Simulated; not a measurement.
# Absorption coefficient of Ga₂O₃

Ga₂O₃, trigonal, space group R3̄c (No. 167); a = 4.997 Å and c = 13.451 Å. The run used PBEsol, for independent particles, on a mesh of 8 × 8 × 8 k-points with the bands interpolated in between, with Gaussian lines of 0.17 eV full width. The curve follows from the dielectric function for the field along the optic axis.

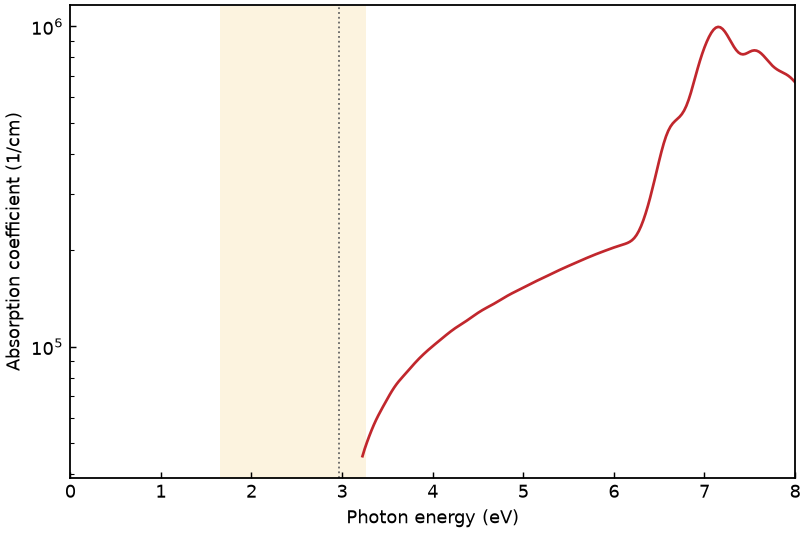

The dotted line marks the smallest vertical gap, 2.97 eV. The absorption curve is drawn from 3.2 eV on, since nearer the gap the width of the lines shapes it. At 4.0 eV the coefficient is 100000 per cm, so the intensity falls to 1/e within 99.6 nm. Visible light is shaded.

The attraction between electron and hole is left out; it would move strength to lower energies. Local fields are left out too. The smallest gap of all, 2.71 eV, is indirect; the weak absorption that sets in there needs phonons and is missing here. PBEsol as a rule gives too small gaps, so direct absorption probably starts at a higher energy in the real crystal.

Values given without a source come from calculations.

Run time: 84 s on 4 threads of Arm Neoverse V1, shared host (SCF, optical response and bands, PBEsol, Ga2O3, 10 atoms, k-mesh 6×6×6, cutoff 420 eV, dense mesh 8×8×8).
